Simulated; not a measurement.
# A Hubbard U under G0W0: In2O3 (R-3c)

Wanted: the sensitivity of G0W0 for In2O3 (R-3c) to the U on In d.

Method: G0W0 on a series of starts, plane waves, PAW.

**What was measured.**

- Gap 3.08 eV: optical gap from linear extrapolation of the absorption edge; UV-visible absorption, Tauc-type extrapolation; powder (hydrothermally grown microspheres, annealed at 400 C) (“Fabrication and performance enhancement of an In2O3/BiVO4 heterojunction for N-butanol gas sensing applications”, 2024, pmc:11650617).

## 1. The structure

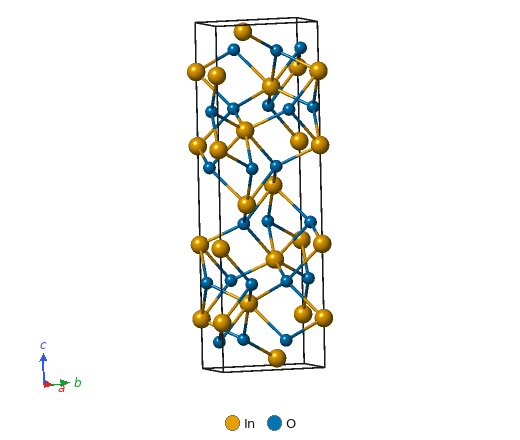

The cell as given, slightly off an axis (indium orange, oxygen blue). This picture shows the conventional cell, with its axes. Some periodic images of atoms are drawn too.

The cell and positions come from the Crystallography Open Database and are kept as given unless a step says otherwise. This is not the form that In2O3 usually takes at ambient conditions. The default PAW set here is soft_2. Its files were made with PBE.

## 2. Start LDA

G0W0 replaces the xc potential by the self-energy, built once from these orbitals. Only a window of levels is corrected, while the sums run over the empty bands that the input names.

This step: G0W0 on LDA, plane waves, PAW.

Contents of input.yaml:

```yaml
crystal:
  lattice:
    - [2.7435, 1.5839604635, 4.8366666667]
    - [-2.7435, 1.5839604635, 4.8366666667]
    - [0.0, -3.167920927, 4.8366666667]
  atoms:
    - { symbol: In, position: [0.35731, 0.35731, 0.35731] }
    - { symbol: In, position: [0.14269, 0.14269, 0.14269] }
    - { symbol: In, position: [0.64269, 0.64269, 0.64269] }
    - { symbol: In, position: [0.85731, 0.85731, 0.85731] }
    - { symbol: O, position: [0.548, 0.952, 0.25] }
    - { symbol: O, position: [0.25, 0.548, 0.952] }
    - { symbol: O, position: [0.952, 0.25, 0.548] }
    - { symbol: O, position: [0.452, 0.048, 0.75] }
    - { symbol: O, position: [0.75, 0.452, 0.048] }
    - { symbol: O, position: [0.048, 0.75, 0.452] }
kpoints:
  mp_grid: { grid: [4, 4, 4] }
hamiltonian:
  xc: lda
scf:
  occupations: { method: fixed }
gw:
  n_empty_bands: 526
  ecut_chi: 150.0
  qp_bands: [v3, c3]
  qp_kpoints: band_edges
  screening: { model: contour_deformation }
```

Launch:

```
$ dft run input.yaml --threads 3 --pin off --max-ram 92160MiB --backend cuda --events-out ev --progress --plain --runs-dir out --devices 1 --max-vram 13GiB  # rebuilt from the run's record
```

Numbers of over 12 decimals in the logs are rounded to 6 here.

The program printed:

```text
GPUs: using 1 of 1 available (devices: 1).
Engine: dft, x86_64-unknown-linux-gnu
Pseudopotentials: kind: paw
Pseudopotential: In, paw, valence charge 13, recommended cutoff 420 eV (normal), In.paw
Pseudopotential: O, paw, valence charge 6, recommended cutoff 420 eV (normal), O.paw
Functional definition: SPW92
  exchange = slater_x
  correlation = pw_c
device memory: the entry about to start is reckoned to put 2.8 GiB on a device that reports 37.8 GiB free (of which the cap on the GPU budget leaves the run 13.0 GiB)
GPU FFT provider: cuFFT
GPU libraries: cuBLAS 13.8.2, cuFFT 12.4.0, cuSOLVER 12.3.4
Crystal: 10 atoms, lattice volume = 126.109 Å³
Basis set: ecut = 420 eV, 2453 PW (Γ)
Bands: 54, of which v1, the nominal top of the filled ones, is band 44 counted from 1 (43 counted from 0)
Symmetry: 12 space group operations
Space group: R-3c (ITA 167), of the structure as read, at distance tolerance 5.0e-5 Å
k-points: 13 of 64
Non-local potential: In, projectors of the file, l = 0: 2, l = 1: 2, l = 2: 2, l = 3: 2
Non-local potential: O, projectors of the file, l = 0: 2, l = 1: 2, l = 2: 1
PAW form: soft (Blöchl's): semilocal exchange-correlation on the pseudo side does not see the compensation charge
PAW frozen core: In, regenerated for the run's functional, and the local potential with it (the file was generated under x = pbe(κ = 0.804, μ = 0.219515), c = pbe(β = 0.066725))
PAW frozen core: O, regenerated for the run's functional, and the local potential with it (the file was generated under x = pbe(κ = 0.804, μ = 0.219515), c = pbe(β = 0.066725))
PAW one-centre angular grid: In, 590 points (default); XC on 64 Gauss nodes
PAW one-centre angular grid: O, 110 points (default); XC on 64 Gauss nodes
Initial density: superposition of atomic densities (neutral atoms: chi_scale 0, normalization atom), corrected by the library's trained network
Initial wavefunctions: pseudopotential atomic-orbital guess
GPU buffer pool allocated for 64000 grid points (all kernels)
GPU transforms: local potential and band sums: pruned to the plane-wave sphere, on 40×40×40
Functional: x = slater, c = lda
SCF iter   1: F=—  HF=-25161.458859 eV  |F-HF|=—  |Δ(HF+E_count)|=         —  Δρ=1.99e-2  dr2=4.21e-1  ethr=1.77e-3  ⟨swp⟩=4.9  Hψ=2474  notcnv=0  defer=100
preconditioner: auto → Resta (q_TF=auto, 2.569 Å⁻¹)  ε∞=4.7  [insulator: Δε(μ)=0.997 eV  Ē_g=16.051 eV  n_scr=32 (ndim 8)  ℏωp=31.0 eV  f_vac=0.019  ε∞_Penn≈4.7]
SCF iter   2: F=—  HF=-25161.342449 eV  |F-HF|=—  |Δ(HF+E_count)|=   1.16e-1  Δρ=5.36e-3  dr2=1.57e-2  ethr=4.78e-4  ⟨swp⟩=2.2  Hψ=1102  notcnv=0  defer=101
SCF iter   3: F=—  HF=-25161.337007 eV  |F-HF|=—  |Δ(HF+E_count)|=   5.44e-3  Δρ=2.13e-3  dr2=3.66e-3  ethr=1.78e-5  ⟨swp⟩=2.0  Hψ=1155  notcnv=0  defer=104
SCF iter   4: F=—  HF=-25161.335790 eV  |F-HF|=—  |Δ(HF+E_count)|=   1.22e-3  Δρ=4.63e-4  dr2=1.81e-4  ethr=4.16e-6  ⟨swp⟩=3.0  Hψ=1187  notcnv=0  defer=104
SCF iter   5: F=—  HF=-25161.335769 eV  |F-HF|=—  |Δ(HF+E_count)|=   2.10e-5  Δρ=7.57e-5  dr2=6.99e-6  ethr=2.05e-7  ⟨swp⟩=1.0  Hψ=638  notcnv=0  defer=64
SCF iter   6: F=—  HF=-25161.335771 eV  |F-HF|=—  |Δ(HF+E_count)|=   1.31e-6  Δρ=1.34e-5  dr2=2.98e-7  ethr=7.95e-9  ⟨swp⟩=2.5  Hψ=1065  notcnv=0  defer=64
SCF iter   7: F=-25161.335771 eV  HF=-25161.335771 eV  |F-HF|=2.91e-10  |Δ(HF+E_count)|=   9.53e-9  Δρ=2.33e-6  dr2=7.72e-9  ethr=1.14e-10  ⟨swp⟩=9.2  Hψ=2435  notcnv=0
SCF 1 converged in 7 iterations: F = -25161.335771 eV  dr2 = 7.72e-9
[...]
device memory: the entry about to start is reckoned to put 3.6 GiB (of the 3.6 GiB reckoned in all, the device holds 0.1 GiB already) on a device that reports 37.7 GiB free (of which the cap on the GPU budget leaves the run 13.0 GiB)
NSCF: frozen V_eff on 13 k-points
[...]
device memory: the entry about to start is reckoned to put 5.3 GiB on a device that reports 37.8 GiB free (of which the cap on the GPU budget leaves the run 13.0 GiB)
NSCF: frozen V_eff on 13 k-points
G₀W₀ screening: q 1/13
[... further progress lines ...]
device memory: the entry about to start is reckoned to put 0.8 GiB on a device that reports 35.7 GiB free (of which the cap on the GPU budget leaves the run 13.0 GiB)
NSCF: frozen V_eff on 1 k-points
device memory: the entry about to start is reckoned to put 0.8 GiB on a device that reports 35.7 GiB free (of which the cap on the GPU budget leaves the run 13.0 GiB)
NSCF: frozen V_eff on 1 k-points
device memory: the entry about to start is reckoned to put 0.8 GiB on a device that reports 35.7 GiB free (of which the cap on the GPU budget leaves the run 13.0 GiB)
NSCF: frozen V_eff on 1 k-points
SCF converged after 7 iterations
Free energy (F): -25161.335771 eV
Harris-Foulkes:  -25161.335771 eV  (|F-HF|=2.91e-10)
Internal energy: -25161.335771 eV  (E = F + TS)
E sigma→0 (E₀):  -25161.335771 eV
Fermi energy:    8.582943 eV
--- Per-component energies (eV) ---
  E_band       = 10.471173
  E_kinetic    = 2029.148682
  E_local      = -5865.990734  (includes V_loc(G=0)·N_el)
  E_nonlocal   = 1796.950456
  E_hartree    = 2238.408411
  E_xc         = -1282.291976
  E_vxc        = -956.594413  (∫ρ·V_xc dr)
  E_paw        = -16968.185707  (= ΣΔE_a)
  E_vpaw       = -1469.873665  (= ΣTr[D̂ρ^β])
  E_aug_tail   = 0.014791  (compensation charges beyond the density's cutoff)
  E_ewald      = -7111.109369
  E_core_change = 1.719675  (= ΣΔE_core)
  E_smearing   = -0.000000  (= −TS)
  E_closure    = -0.000000  (closes the sum)
  Σ components = -25161.335771   (vs F -25161.335771, Δ=0.00e0)
--- Band table (eV; the first three rows and the last of 13) ---
  k-point 0: bands = [... 40 lower, 8.3119, 8.3119, 8.5433, 8.5433, 9.7670, 13.9976, 14.6637, 15.7476, ... 6 higher]
  k-point 1: bands = [... 40 lower, 8.1759, 8.1848, 8.4155, 8.5829, 11.3606, 14.4073, 14.5204, 15.1499, ... 6 higher]
  k-point 2: bands = [... 40 lower, 7.8119, 7.8119, 8.5250, 8.5250, 13.4488, 13.4488, 14.3145, 14.3145, ... 6 higher]
  k-point 12: bands = [... 40 lower, 8.3946, 8.3946, 8.3946, 8.3946, 12.8990, 12.8990, 15.5984, 15.5984, ... 6 higher]
--- G₀W₀: contour deformation, 7 samples at zero and on the imaginary axis and 3 off it, 64 q-points, 526 empty bands' worth ---
  eigenvalues of the whole cell's RPA ε∞ on this k-mesh (on a slab, of 1 + 4πα/V) = 5.2001, 5.3359, 5.3359; static W/v taken at q = 0 is 0.188963
  bands read: the sum over 570 bands ends inside a degenerate multiplet in 1 slot, whose members it reads at an even weight; the widest, k=0: bands 570 to 571 (counted from 1) at 1/2 each
  gw.qp_kpoints: band_edges: 13 of 13 stored k-points solved, in 1 pass; an edge of the gap read off the rows below is read off those points alone
  `?` marks the rows in doubt; gw_qp.tsv's column doubts and the gw_qp event give each row's grounds
    ik  band        ε_KS         Σx   Σc(E_QP)       V_xc       Z   E_QP_lin       E_QP  E_QP is
     0    42      8.3119   -26.5037     4.4999   -21.4888  0.7336     7.7903     7.7968  root
     0    43      8.5433   -27.5356     4.2822   -22.7339  0.7411     8.0178     8.0239  root
     0    44      8.5433   -27.5356     4.2822   -22.7339  0.7411     8.0178     8.0239  root
     0    45      9.7670   -12.6718    -3.3749   -16.7627  0.8122    10.4911    10.4830  root
     0    46     13.9976    -9.3757    -4.5320   -14.8914  0.8051    15.0069    14.9813  root
     0    47     14.6637   -13.1481    -4.7567   -19.1819  0.7848    15.9813    15.9408  root
     1    42      8.1848   -26.8650     4.2813   -22.0560  0.7389     7.6504     7.6571  root
     1    43      8.4155   -26.6406     4.5929   -21.5208  0.7324     7.8818     7.8886  root
     1    44      8.5829   -26.8463     4.5691   -21.7580  0.7336     8.0573     8.0638  root
     1    45     11.3606   -14.5901    -3.0481   -18.4499  0.7914    12.1846    12.1723  root
     1    46     14.4073   -12.6673    -4.6811   -18.5312  0.7900    15.6516    15.5900  root
     1    47     14.5204   -11.5653    -4.6257   -17.3058  0.7860    15.6792    15.6352  root
     2    42      7.8119   -26.2554     4.3934   -21.3330  0.7333     7.2755     7.2830  root
     2    43      8.5250   -26.8576     4.5499   -21.7827  0.7341     7.9933     7.9999  root
[...]
6    47     14.9227   -13.7884    -4.8215   -19.8220  0.7667    16.2149    16.1348  root ?
[...]
10    47     14.9430   -13.4575    -4.8362   -19.5076  0.7732    16.2406    16.1569  root ?
[...]
12    43      8.3946   -26.8800     4.4487   -21.9071  0.7355     7.8638     7.8704  root
    12    44      8.3946   -26.8800     4.4487   -21.9071  0.7355     7.8638     7.8704  root
    12    45     12.8990   -13.4434    -3.7698   -18.1731  0.7859    13.8844    13.8590  root
    12    46     12.8990   -13.4434    -3.7698   -18.1731  0.7859    13.8844    13.8590  root
    12    47     15.5984   -13.3819    -5.1497   -19.8692  0.7671    16.9848    16.9360  root
```

Run time: 2 min. Hardware: 1 × NVIDIA H100 80GB HBM3 (shared by 6 runs) with 3 threads of AMD EPYC 7R13 (Zen 3), shared host; peak memory 2.3 GiB; 3.6 min of CPU time.

In the SCF lines HF is the Harris–Foulkes energy and dr2 the Hartree energy of the density residual, in eV; the loop may stop once dr2 is under the threshold and the program's other checks hold. Hψ counts applications of the Hamiltonian.

Numbers from this step:

| Quantity | Value |
| --- | --- |
| bands summed | 570 |
| RPA ε∞ on this mesh (eigenvalues) | 5.200, 5.336, 5.336 |
| plane waves in the screening matrix | 543 |
| q-points in the mesh | 64 |
| G0W0 gap on the mesh | 2.419 eV |
| k of the valence top | 0, 0, 0.25 |
| k of the conduction bottom | 0, 0, 0 |
| starting gap on the mesh | 1.184 eV |
| Z at the valence top | 0.7336 |
| Z at the conduction bottom | 0.8122 |
| least direct G0W0 gap on the computed points | 2.459 eV |

The gap on the mesh goes from 1.18 eV to 2.42 eV, a correction of +1.24 eV. Between the two edge states, bare exchange in place of the xc potential would open the gap by 9.18 eV, and correlation takes back 7.94 eV.

## 3. Start LDA+U(In-d,3)

A Hubbard term shifts the chosen shell in the start, and with it the screening and the orbitals.

This step: G0W0 on LDA+U, plane waves, PAW.

Changes to input.yaml since step 2:

```diff
@@ -20,2 +20,3 @@
   xc: lda
+  hubbard: { sites: [{ species: In, l: d, u_eff: 3.0 }] }
 scf:
```

The program printed:

```text
In: projections on atomic orbitals take those of the free atom [Kr] 4d10 5s2 5p1, of charge +0.00 (hamiltonian.pseudopotentials.projection_atoms); the dataset's partial waves leave at most 3.8e-6 of an orbital's norm unspanned inside its sphere
O: projections on atomic orbitals take those of the free atom [He] 2s2 2p4, of charge +0.00 (hamiltonian.pseudopotentials.projection_atoms); the dataset's partial waves leave at most 1.9e-8 of an orbital's norm unspanned inside its sphere
GPUs: using 1 of 1 available (devices: 1).
[...]
GPU FFT provider: cuFFT
GPU libraries: cuBLAS 13.8.2, cuFFT 12.4.0, cuSOLVER 12.3.4
Crystal: 10 atoms, lattice volume = 126.109 Å³
Basis set: ecut = 420 eV, 2453 PW (Γ)
Bands: 54, of which v1, the nominal top of the filled ones, is band 44 counted from 1 (43 counted from 0)
[... 1 set-up line left out ...]
[...]
k-points: 13 of 64
[...]
GPU buffer pool allocated for 64000 grid points (all kernels)
[...]
Occupation matrices written to <dir>
[...]
0    42      8.2777   -26.3374     4.5000   -21.3476  0.7333     7.7822     7.7879  root
     0    43      8.4790   -27.2752     4.2714   -22.5372  0.7406     8.0075     8.0124  root
     0    44      8.4790   -27.2752     4.2714   -22.5372  0.7406     8.0075     8.0124  root
     0    45      9.7696   -12.6568    -3.3726   -16.7563  0.8130    10.5048    10.4965  root
     0    46     13.9989    -9.3622    -4.5242   -14.8826  0.8058    15.0205    14.9950  root
     0    47     14.6685   -13.1417    -4.7826   -19.1786  0.7857    16.0005    15.9228  root
     1    42      8.1313   -26.5557     4.5116   -21.5337  0.7334     7.6145     7.6209  root
     1    43      8.3839   -26.4794     4.5906   -21.3839  0.7323     7.8728     7.8790  root
[...]
12    44      8.3519   -26.6883     4.4435   -21.7536  0.7352     7.8552     7.8608  root
    12    45     12.8998   -13.4209    -3.7666   -18.1597  0.7866    13.8973    13.8719  root
    12    46     12.8998   -13.4209    -3.7666   -18.1597  0.7866    13.8973    13.8719  root
    12    47     15.6029   -13.3788    -5.1398   -19.8677  0.7680    17.0039    16.9520  root
[key lines of the parts left out:]
SCF converged after 8 iterations
Free energy (F): -25161.258795 eV
Fermi energy:    8.549262 eV
```

Elapsed: 1.9 min, on 1 × NVIDIA H100 80GB HBM3 (shared by 6 runs) with 3 threads; peak memory 2.3 GiB.

Numbers from this step:

| Quantity | Value |
| --- | --- |
| bands summed | 570 |
| RPA ε∞ on this mesh (eigenvalues) | 5.151, 5.284, 5.284 |
| plane waves in the screening matrix | 543 |
| q-points in the mesh | 64 |
| G0W0 gap on the mesh | 2.442 eV |
| k of the valence top | 0, 0, 0.25 |
| k of the conduction bottom | 0, 0, 0 |
| starting gap on the mesh | 1.220 eV |
| Z at the valence top | 0.7336 |
| Z at the conduction bottom | 0.8130 |
| least direct G0W0 gap on the computed points | 2.484 eV |

Against the run with 4×4×4 mesh, 526 empty bands, screening to 150 eV on LDA, the gap moves by +0.02 eV, while the start moved by +0.04 eV.

## 4. Start LDA+U(In-d,4)

Changes to input.yaml since step 3:

```diff
@@ -20,3 +20,3 @@
   xc: lda
-  hubbard: { sites: [{ species: In, l: d, u_eff: 3.0 }] }
+  hubbard: { sites: [{ species: In, l: d, u_eff: 4.0 }] }
 scf:
```

The program printed:

```text
[...]
GPUs: using 1 of 1 available (devices: 1).
[...]
GPU FFT provider: cuFFT
GPU libraries: cuBLAS 13.8.2, cuFFT 12.4.0, cuSOLVER 12.3.4
Crystal: 10 atoms, lattice volume = 126.109 Å³
Basis set: ecut = 420 eV, 2453 PW (Γ)
Bands: 54, of which v1, the nominal top of the filled ones, is band 44 counted from 1 (43 counted from 0)
[... 1 set-up line left out ...]
[...]
k-points: 13 of 64
[...]
12    43      8.3399   -26.6360     4.4428   -21.7096  0.7351     7.8508     7.8563  root
    12    44      8.3399   -26.6360     4.4428   -21.7096  0.7351     7.8508     7.8563  root
    12    45     12.9000   -13.4143    -3.7655   -18.1556  0.7869    13.9014    13.8758  root
    12    46     12.9000   -13.4143    -3.7655   -18.1556  0.7869    13.9014    13.8758  root
    12    47     15.6043   -13.3779    -5.1398   -19.8673  0.7683    17.0099    16.9538  root ?
[key lines of the parts left out:]
SCF converged after 8 iterations
Free energy (F): -25161.235250 eV
Fermi energy:    8.539679 eV
```

Wall time 88 s (1 × NVIDIA H100 80GB HBM3 (shared by 6 runs) with 3 threads); peak memory 2.3 GiB; 2.3 min of CPU time.

Numbers from this step:

```
bands summed                                 : 570
RPA ε∞ on this mesh (eigenvalues)            : 5.137, 5.269, 5.269
plane waves in the screening matrix          : 543
G0W0 gap on the mesh                         : 2.451 eV
k of the valence top                         : 0, 0, 0.25
k of the conduction bottom                   : 0, 0, 0
starting gap on the mesh                     : 1.231 eV
least direct G0W0 gap on the computed points : 2.494 eV
```

Against the run with 4×4×4 mesh, 526 empty bands, screening to 150 eV on LDA+U(In-d,3), the gap moves by +0.008 eV.

## 5. Start LDA+U(In-d,10)

Changes to input.yaml since step 4:

```diff
@@ -20,3 +20,3 @@
   xc: lda
-  hubbard: { sites: [{ species: In, l: d, u_eff: 4.0 }] }
+  hubbard: { sites: [{ species: In, l: d, u_eff: 10.0 }] }
 scf:
```

The program printed:

```text
[...]
GPUs: using 1 of 1 available (devices: 1).
[...]
GPU FFT provider: cuFFT
GPU libraries: cuBLAS 13.8.2, cuFFT 12.4.0, cuSOLVER 12.3.4
Crystal: 10 atoms, lattice volume = 126.109 Å³
Basis set: ecut = 420 eV, 2453 PW (Γ)
Bands: 54, of which v1, the nominal top of the filled ones, is band 44 counted from 1 (43 counted from 0)
[... 1 set-up line left out ...]
[...]
k-points: 13 of 64
[...]
1    43      8.3346   -26.2521     4.5894   -21.1746  0.7321     7.8408     7.8465  root
[...]
12    44      8.2834   -26.4043     4.4436   -21.5007  0.7347     7.8185     7.8234  root
    12    45     12.9013   -13.3816    -3.7586   -18.1350  0.7878    13.9221    13.8961  root
    12    46     12.9013   -13.3816    -3.7586   -18.1350  0.7878    13.9221    13.8961  root
    12    47     15.6114   -13.3734    -5.1536   -19.8649  0.7695    17.0415    16.9492  root
[key lines of the parts left out:]
SCF converged after 8 iterations
Free energy (F): -25161.111937 eV
Fermi energy:    8.494377 eV
```

The job ended after 96 s (1 × NVIDIA H100 80GB HBM3 (shared by 6 runs) with 3 threads; peak memory 2.3 GiB; 2.6 min of CPU time).

Numbers from this step:

| Property | Result |
| --- | --- |
| bands summed | 570 |
| RPA ε∞ on this mesh (eigenvalues) | 5.067, 5.194, 5.194 |
| plane waves in the screening matrix | 543 |
| G0W0 gap on the mesh | 2.502 eV |
| k of the valence top | 0, 0, 0.25 |
| k of the conduction bottom | 0, 0, 0 |
| starting gap on the mesh | 1.280 eV |
| least direct G0W0 gap on the computed points | 2.561 eV |

Against the run with 4×4×4 mesh, 526 empty bands, screening to 150 eV on LDA+U(In-d,4), the gap moves by +0.05 eV, while the start moved by +0.05 eV.

## 6. The series

All with 4×4×4 mesh, 526 empty bands, screening to 150 eV. Times are wall times on 1 × NVIDIA H100 80GB HBM3 (shared by 6 runs) with 3 threads of AMD EPYC 7R13 (Zen 3), shared host, good to a factor of about two.

```tsv
U on In d (eV)	starting gap (eV)	G0W0 gap (eV)	shift (eV)	mean RPA ε∞	time
0	1.18	2.42	+1.24	5.29	2 min
3	1.22	2.44	+1.22	5.24	1.9 min
4	1.23	2.45	+1.22	5.23	88 s
10	1.28	2.50	+1.22	5.15	96 s
```

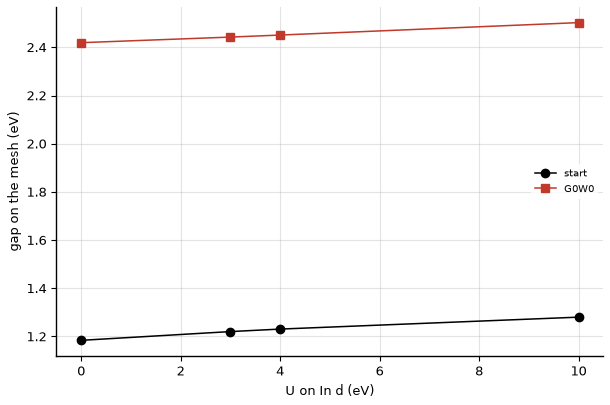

Starting and G0W0 gaps against the U on In d.

## 7. Outcome

```
LDA            : start 1.18 eV, G0W0 2.42 eV
LDA+U(In-d,3)  : start 1.22 eV, G0W0 2.44 eV
LDA+U(In-d,4)  : start 1.23 eV, G0W0 2.45 eV
LDA+U(In-d,10) : start 1.28 eV, G0W0 2.50 eV
known limits   : not at the basis limit; no spin-orbit coupling
```

**Reading.** From 0 to 10 eV the starting gap changes by +0.10 eV and the G0W0 gap by +0.08 eV, while the mean ε∞ goes from 5.29 to 5.15. The correction stays positive over the whole series, so no start here reproduces itself. Against experiment, by G0W0@LDA: the gap of 2.42 eV lies −0.66 eV from the measured 3.08 eV (optical, 2024). An exciton line or allowed optical edge lies below the quasiparticle gap by the binding energy; a forbidden edge can push the onset above it. The fundamental gap at the top of the series is 2.50 eV. These are gaps on a coarse mesh. The calculation has static nuclei and no excitons; a measured gap holds zero-point and thermal motion, which mostly lowers it. Against the values above the computed gap that would widen the miss. Too strong a screening could explain it: the start's gap is only 1.18 eV, and one shot does not repair that. Bands and cutoff are finite, so the gap is not at the basis limit. The miss can reach some tenths of an eV and take either sign; the mesh is an error of its own. The many-body steps are scalar-relativistic: spin-orbit coupling is not in them.

[Paths, hosts, dates, memory and timing lines, banners, echoed tables and standing remarks are left out of the program output.]

[Logs are printed without paths, hosts, clocks, repeated set-up lines and the standing remarks that a program may print on its own settings, such as how far it seeks lower states.]

[Runs of the session that timed out or met a known fault of the program may be left out.]

[Cells called generated may have been cut or substituted from an entry of the Crystallography Open Database or the Materials Project.]

[Hosts, paths, dates, database ids (printed as entryN), source tags and the programs' standing remarks are cut or masked in the printed files.]
